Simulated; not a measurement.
**[B(OMe)H3]- (CH6BO−): single points with varied inputs**

How do the results and run time of [B(OMe)H3]- (CH6BO−) respond when the settings are drawn wide?

Computed with an electronic-structure code, Gaussian basis. Level: the settings change from run to run.

1 further run of the same task is left out (it didn't finish). Runs told in other sessions of the task aren't counted.

### Step 1. The relaxed structure

The structure was relaxed beforehand with PBE-D4 in a triple-zeta def2 set.

9 atoms, charge -1, spin multiplicity 1.

Atoms are counted from 1 here; the program's logs count them from 0.

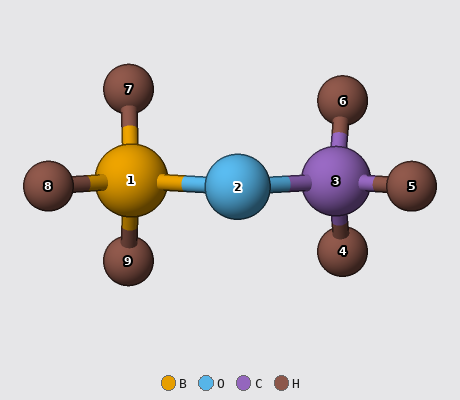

The structure; boron amber, oxygen blue, carbon purple, hydrogen brown; atoms are numbered from 1 in the order of the file.

Coordinates:

```xyz
9
charge -1, multiplicity 1
B    -0.39061    0.62375   -0.96296
O    -0.36074    0.56660    0.54286
C     0.33013   -0.52863    1.03354
H    -0.10940   -1.50078    0.69568
H     0.31968   -0.52122    2.14414
H     1.39934   -0.54553    0.70349
H     0.77803    0.67887   -1.42379
H    -1.02642    1.63290   -1.30209
H    -0.94004   -0.40597   -1.43087
```

### Step 2. wB97X-V/ANO-RCC-VTZP

Options: the search for lower states set to off.

File in.yaml:

```yaml
crystal:
  periodic: [false, false, false]
  atoms:
    - {symbol: B, position_ang: [-0.390613, 0.623755, -0.962958]}
    - {symbol: O, position_ang: [-0.360740, 0.566596, 0.542862]}
    - {symbol: C, position_ang: [0.330132, -0.528626, 1.033543]}
    - {symbol: H, position_ang: [-0.109400, -1.500776, 0.695676]}
    - {symbol: H, position_ang: [0.319685, -0.521216, 2.144140]}
    - {symbol: H, position_ang: [1.399343, -0.545533, 0.703494]}
    - {symbol: H, position_ang: [0.778030, 0.678872, -1.423794]}
    - {symbol: H, position_ang: [-1.026419, 1.632898, -1.302089]}
    - {symbol: H, position_ang: [-0.940039, -0.405971, -1.430874]}
basis:
  gaussian: {orbitals: ANO-RCC-VTZP}
total_charge: -1
hamiltonian: {xc: {name: wB97X-V}}
scf: {lower_state_search: off}
```

Started as:

```
dft run in.yaml --threads 4 --pin off --events-out ev --progress --plain --max-ram 3916MiB
```

Standard output:

```text
Functional definition: wB97X-V
  name "wB97X-V"
  cite "Mardirossian & Head-Gordon, Phys. Chem. Chem. Phys. 16, 9904 (2014) doi:10.1039/C3CP54374A"
  cite "Becke, J. Chem. Phys. 107, 8554 (1997) doi:10.1063/1.475007"
  cite "Vydrov & Van Voorhis, J. Chem. Phys. 133, 244103 (2010) doi:10.1063/1.3521275"
  parameter omega = 0.3/bohr
  parameter cx = 0.167
  parameter cx1 = 0.603
  parameter cx2 = 1.194
  parameter css0 = 0.556
  parameter css1 = -0.257
  parameter cos0 = 1.219
  parameter cos1 = -1.850
  parameter b = 6.0
  parameter c = 0.01
  exchange = spin_sum(e_x_unif_sr(omega)*poly(b97_u_x, 1 - cx, cx1, cx2)) + cx*exact_x_sr(omega) + exact_x_lr(omega)
  correlation = spin_sum(e_c_pw_same_spin*poly(b97_u_same, css0, css1))
      + integral(e_c_pw_opposite_spin*poly(b97_u_opposite, cos0, cos1)) + vv10(b, c)
these checks for a lower state are left out or cut short: stability, starts, cluster_reference, orbital_swaps, neighbouring_geometries, increment
1057 factors; their error is unknown
323 factors; integrals over basis functions are off by at most 1.1e-5 eV
mean field evaluation 1: about -3860.8255 eV, gradient 1.6e1 eV
mean field evaluation 2: about -3861.5463 eV, gradient 6.3e0 eV
mean field evaluation 4: about -3861.6343 eV, gradient 9.2e-1 eV
mean field evaluation 8: about -3861.6313 eV, gradient 3.5e-2 eV
mean field evaluation 16: about -3861.6313 eV, gradient 3.8e-6 eV
mean field -3861.63132083 eV, -141.9123335329 hartree, gradient 3.8e-6 eV, S^2 0.000000; 0 other end points of the search recorded, 0 dependent functions left out
reference -3861.63131706 eV, -141.9123333941 hartree; 13, 13 occupied and 161, 161 virtual orbitals, 1057 factors
Total energy: -3861.63131706 eV, -141.9123333941 hartree
Relativity: scalar
Checks for a lower state left out: stability, starts, cluster_reference, orbital_swaps, neighbouring_geometries, increment
```

Wall time 7 s (4 threads of AMD EPYC, shared host).

### Step 3. wB97/def2-mTZVPP

Set apart from the defaults: unrestricted orbitals.

Changes to in.yaml since step 2:

```diff
@@ -13,5 +13,6 @@
 basis:
-  gaussian: {orbitals: ANO-RCC-VTZP}
+  gaussian: {orbitals: def2-mTZVPP}
 total_charge: -1
-hamiltonian: {xc: {name: wB97X-V}}
-scf: {lower_state_search: off}
+magnetization: {spin_polarized: true, initial_magnetization: 0}
+hamiltonian: {xc: {name: wB97}}
+output: {forces: true}
```

The command is unchanged.

Standard output:

```text
Functional definition: wB97
  name "wB97"
  cite "Chai & Head-Gordon, J. Chem. Phys. 128, 084106 (2008) doi:10.1063/1.2834918"
  cite "Becke, J. Chem. Phys. 107, 8554 (1997) doi:10.1063/1.475007"
  parameter omega = 0.4/bohr
  parameter cx1 = 1.13116
  parameter cx2 = -2.74915
  parameter cx3 = 12.0900
  parameter cx4 = -5.71642
  parameter css1 = -2.55352
  parameter css2 = 11.8926
  parameter css3 = -26.9452
  parameter css4 = 17.0927
  parameter cos1 = 3.99051
  parameter cos2 = -17.0066
  parameter cos3 = 1.07292
  parameter cos4 = 8.88211
  # The coefficients of nought are those of the uniform gas.
  exchange = spin_sum(e_x_unif_sr(omega)*poly(b97_u_x, 1, cx1, cx2, cx3, cx4)) + exact_x_lr(omega)
  correlation = spin_sum(e_c_pw_same_spin*poly(b97_u_same, 1, css1, css2, css3, css4))
      + integral(e_c_pw_opposite_spin*poly(b97_u_opposite, 1, cos1, cos2, cos3, cos4))
857 factors; their error is unknown
312 factors; integrals over basis functions are off by at most 2.1e-5 eV
mean field evaluation 1: about -3858.5918 eV, gradient 1.3e1 eV
mean field evaluation 2: about -3859.3426 eV, gradient 7.1e0 eV
mean field evaluation 4: about -3859.5341 eV, gradient 9.1e-1 eV
mean field evaluation 8: about -3859.5252 eV, gradient 1.4e-1 eV
mean field -3859.52524065 eV, -141.8349365139 hartree, gradient 6.3e-5 eV, S^2 0.000000; 0 other end points of the search recorded, 0 dependent functions left out
the calculation of the forces begins
reference -3859.52522955 eV, -141.8349361058 hartree; 13, 13 occupied and 79, 79 virtual orbitals, 857 factors
Total energy: -3859.52522955 eV, -141.8349361058 hartree
Atom 0 at    -0.390613     0.623755    -0.962958 Å, force     0.008551    -0.012081    -0.221363 eV/Å
Atom 1 at    -0.360740     0.566596     0.542862 Å, force     0.135378    -0.214818     0.143610 eV/Å
Atom 2 at     0.330132    -0.528626     1.033543 Å, force     0.091137    -0.143952     0.009302 eV/Å
Atom 3 at    -0.109400    -1.500776     0.695676 Å, force     0.080645     0.291229     0.080854 eV/Å
Atom 4 at     0.319685    -0.521216     2.144140 Å, force    -0.000297     0.002672    -0.248252 eV/Å
Atom 5 at     1.399343    -0.545533     0.703494 Å, force    -0.298506     0.050992     0.078766 eV/Å
Atom 6 at     0.778030     0.678872    -1.423794 Å, force    -0.089715     0.004596     0.071330 eV/Å
Atom 7 at    -1.026419     1.632898    -1.302089 Å, force     0.038481    -0.061260     0.013923 eV/Å
Atom 8 at    -0.940039    -0.405971    -1.430874 Å, force     0.034326     0.082622     0.071830 eV/Å
Dipole moment:     0.306149    -0.489469     0.852716 e Å
```

Run time: 5.5 s. Hardware: 4 threads of AMD EPYC, shared host.

Largest force 0.313 eV/Å, ⟨S²⟩ 0.000.

### Step 4. B97M-V/aug-cc-pVDZ

Changes to in.yaml since step 3:

```diff
@@ -13,6 +13,6 @@
 basis:
-  gaussian: {orbitals: def2-mTZVPP}
+  gaussian: {orbitals: aug-cc-pVDZ}
 total_charge: -1
-magnetization: {spin_polarized: true, initial_magnetization: 0}
-hamiltonian: {xc: {name: wB97}}
+hamiltonian: {xc: {name: B97M-V}}
+scf: {omitted_lower_state_checks: [starts]}
 output: {forces: true}
```

The command is unchanged.

Standard output:

```text
Functional definition: B97M-V
  name "B97M-V"
  cite "Mardirossian & Head-Gordon, J. Chem. Phys. 142, 074111 (2015) doi:10.1063/1.4907719"
  cite "Becke, J. Chem. Phys. 107, 8554 (1997) doi:10.1063/1.475007"
  cite "Vydrov & Van Voorhis, J. Chem. Phys. 133, 244103 (2010) doi:10.1063/1.3521275"
  # Of w^i u^j: cxij and so on, Table III.
  parameter cx00 = 1.000
  parameter cx01 = 1.308
  parameter cx02 = 1.901
  parameter cx10 = 0.416
  parameter cx11 = 3.070
  parameter css00 = 1.000
  parameter css02 = -1.855
  parameter css10 = -5.668
  parameter css32 = -20.497
  parameter css42 = -20.364
  parameter cos00 = 1.000
  parameter cos01 = 1.573
  parameter cos03 = -6.298
  parameter cos10 = 2.535
  parameter cos32 = -6.427
  parameter b = 6.0
  parameter c = 0.01
  gx(w, u) = cx00 + cx01*u + cx02*u^2 + (cx10 + cx11*u)*w
  gss(w, u) = css00 + css02*u^2 + css10*w + (css32*w^3 + css42*w^4)*u^2
  gos(w, u) = cos00 + cos01*u + cos03*u^3 + cos10*w + cos32*w^3*u^2
  exchange = spin_sum(e_x_unif_s*gx(b97_w, b97_u_x))
  correlation = spin_sum(e_c_pw_mod_same_spin*gss(b97_w, b97_u_same))
      + integral(e_c_pw_mod_opposite_spin*gos(b97_w_opposite, b97_u_opposite)) + vv10(b, c)
these checks for a lower state are left out or cut short: starts
998 factors; their error is unknown
mean field evaluation 1: about -3856.1883 eV, gradient 2.9e1 eV
mean field evaluation 2: about -3854.7210 eV, gradient 3.5e1 eV
mean field evaluation 4: about -3859.0944 eV, gradient 3.7e0 eV
mean field evaluation 8: about -3859.1193 eV, gradient 4.8e-2 eV
mean field evaluation 16: about -3859.0903 eV, gradient 2.5e-5 eV
mean field -3859.09032939 eV, -141.8189538197 hartree, gradient 2.6e-5 eV, S^2 0.000000; 0 other end points of the search recorded, 0 dependent functions left out
the calculation of the forces begins
reference -3859.09044409 eV, -141.8189580347 hartree; 13, 13 occupied and 110, 110 virtual orbitals, 998 factors
Total energy: -3859.09044409 eV, -141.8189580347 hartree
Atom 0 at    -0.390613     0.623755    -0.962958 Å, force     0.007835    -0.013357     0.160253 eV/Å
Atom 1 at    -0.360740     0.566596     0.542862 Å, force     0.112876    -0.178235    -0.018077 eV/Å
Atom 2 at     0.330132    -0.528626     1.033543 Å, force     0.024001    -0.037577    -0.054123 eV/Å
Atom 3 at    -0.109400    -1.500776     0.695676 Å, force     0.071833     0.209468     0.063404 eV/Å
Atom 4 at     0.319685    -0.521216     2.144140 Å, force    -0.011258     0.019753    -0.222120 eV/Å
Atom 5 at     1.399343    -0.545533     0.703494 Å, force    -0.220605     0.024121     0.061761 eV/Å
Atom 6 at     0.778030     0.678872    -1.423794 Å, force     0.066148    -0.001546    -0.000391 eV/Å
Atom 7 at    -1.026419     1.632898    -1.302089 Å, force    -0.024056     0.037829     0.010077 eV/Å
Atom 8 at    -0.940039    -0.405971    -1.430874 Å, force    -0.026773    -0.060455    -0.000784 eV/Å
Dipole moment:     0.250578    -0.401937     0.895890 e Å
Checks for a lower state left out: starts
```

Run time: 8 s. Hardware: 4 threads of AMD EPYC, shared host.

Largest force 0.230 eV/Å.

### Step 5. B3LYP/cc-pVTZ

This run has charge 0, multiplicity 2, restricted open-shell orbitals.

Changes to in.yaml since step 4:

```diff
@@ -13,6 +13,4 @@
 basis:
-  gaussian: {orbitals: aug-cc-pVDZ}
-total_charge: -1
-hamiltonian: {xc: {name: B97M-V}}
-scf: {omitted_lower_state_checks: [starts]}
-output: {forces: true}
+  gaussian: {orbitals: cc-pVTZ}
+magnetization: {spin_polarized: false, initial_magnetization: 1}
+hamiltonian: {xc: {name: B3LYP}}
```

Launched as before.

Standard output:

```text
Functional definition: B3LYP
  name "B3LYP"
  cite "Stephens, Devlin, Chabalowski & Frisch, J. Phys. Chem. 98, 11623 (1994) doi:10.1021/j100096a001"
  cite "Becke, Phys. Rev. A 38, 3098 (1988) doi:10.1103/PhysRevA.38.3098"
  cite "Lee, Yang & Parr, Phys. Rev. B 37, 785 (1988) doi:10.1103/PhysRevB.37.785"
  cite "Vosko, Wilk & Nusair, Can. J. Phys. 58, 1200 (1980) doi:10.1139/p80-159"
  parameter a0 = 0.2
  parameter ax = 0.72
  parameter ac = 0.81
  exchange = (1 - a0 - ax)*slater_x + ax*b88_x + a0*exact_x
  correlation = (1 - ac)*vwn_rpa_c + ac*lyp_c
903 factors; their error is unknown
mean field evaluation 1: about -3853.8063 eV, gradient 4.0e1 eV
mean field evaluation 2: about -3850.8494 eV, gradient 5.3e1 eV
mean field evaluation 4: about -3857.6601 eV, gradient 3.2e0 eV
mean field evaluation 8: about -3857.7039 eV, gradient 1.0e-1 eV
mean field evaluation 16: about -3857.6896 eV, gradient 5.3e-4 eV
mean field -3857.68961149 eV, -141.7674783865 hartree, gradient 1.3e-5 eV, S^2 0.750000; 2 other end points of the search recorded, 0 dependent functions left out
reference -3857.68984551 eV, -141.7674869864 hartree; 13, 12 occupied and 161, 162 virtual orbitals, 903 factors
Total energy: -3857.68984551 eV, -141.7674869864 hartree
```

Wall time 4.7 s (4 threads of AMD EPYC, shared host).

### Step 6. All runs side by side

```tsv
level	charge	multiplicity	geometry	functions	energy (eV)	time
wB97X-V/ANO-RCC-VTZP	-1	1	relaxed	174	-3861.631	7 s
wB97/def2-mTZVPP	-1	1	relaxed	92	-3859.525	5.5 s
B97M-V/aug-cc-pVDZ	-1	1	relaxed	123	-3859.090	8 s
B3LYP/cc-pVTZ	0	2	relaxed	174	-3857.690	4.7 s
```

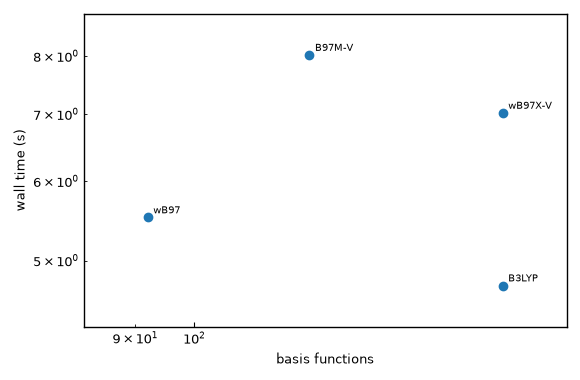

Wall time against the number of basis functions (shared host).

### Step 7. Summary of results

| quantity | value |
| --- | --- |
| runs | 4 |
| quickest | B3LYP/cc-pVTZ, 4.7 s |
| slowest | B97M-V/aug-cc-pVDZ, 8 s |
| spread of total energies, same state and geometry | 2.5 eV |

**Reading.** The times lie within a factor of two. The totals spread over 3 eV; they can't be compared across methods or bases. At the PBE-D4/def2-TZVPD geometry and in the same state, the sound runs without point charges leave forces up to 0.31 eV/Å (wB97/def2-mTZVPP).
